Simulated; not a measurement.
# Image charges in a defect calculation: Ca_Al–Bi_N in AlN

A pair of Ca on an Al site and Bi on an N site (Ca_Al–Bi_N) in AlN (P6₃mc), in a supercell of 72 atoms. The energies are r²SCAN results of an electronic-structure code. The same total energies are turned into formation energies twice: with the image charges screened by the host's static dielectric constant, and with no image correction.

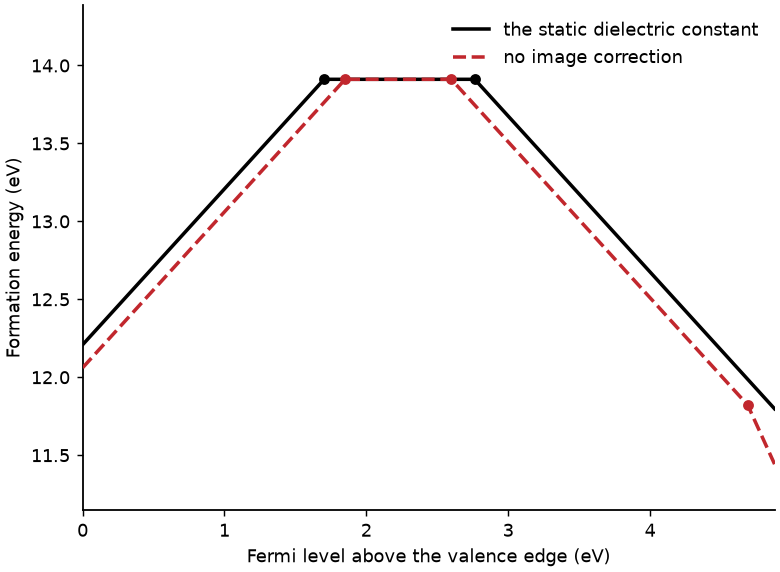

| charge state | static dielectric constant (eV) | no image correction (eV) | difference (eV) |
| --- | --- | --- | --- |
| +1 | 12.21 | 12.06 | −0.15 |
| 0 | 13.91 | 13.91 | 0.00 |
| −1 | 16.68 | 16.51 | −0.17 |
| −2 | 21.86 | 21.20 | −0.66 |

A very large dielectric constant was given, which removes the image correction; the state −2 shifts down by 0.66 eV, while the neutral one stays. The lowest states through the gap then read +1 → 0 → −1 → −2 in place of +1 → 0 → −1. Energies are for the Fermi level at the valence edge, with pure elements as references.

Measured cost of this study's runs, whether or not they are used above, all on 4 threads of Arm Neoverse V1, shared host:

| run | level | formula | atoms | charge | k-mesh | cutoff | runs | wall time |
| --- | --- | --- | --- | --- | --- | --- | --- | --- |
| relaxation of atoms | r2SCAN, spin-polarised | CaAl35BiN35 | 72 | -2 to +1 | 1×1×1 | 500 eV | 3 | 6 to 8 min each |
| relaxation of atoms | r2SCAN | CaAl35BiN35 | 72 | -1 to +1 | 1×1×1 | 500 eV | 2 | 2.5 to 3.9 min each |
| relaxation of atoms and bands | r2SCAN | AlN | 8 | 0 | 3×3×1 | 500 eV | 1 | 11 s |
| SCF and fields at the nuclei, from a saved state | r2SCAN, spin-polarised | CaAl35BiN35 | 72 | -2 to +1 | 2×2×2 | 500 eV | 3 | 3.4 to 4.3 min each |
| SCF, from a saved state | r2SCAN, spin-polarised | CaAl35BiN35 | 72 | 0 | 2×2×2 | 500 eV | 4 | 3.6 to 4.1 min each |
| SCF, from a saved state | r2SCAN | CaAl35BiN35 | 72 | -1 to +1 | 2×2×2 | 500 eV | 2 | 85 to 89 s each |
| SCF and bands | r2SCAN | AlN | 8 | 0 | 6×6×2 | 500 eV | 1 | 7.6 s |
| place-levels (post-processing) | r2SCAN | CaAl35BiN35 | 72 | 0 | – | – | 1 | 0.66 s |
| place-levels (post-processing) (altered settings) | r2SCAN | CaAl35BiN35 | 72 | 0 | – | – | 1 | 0.64 s |

Each time is that of one step. Some steps read the files of earlier runs, which need not all be listed here.
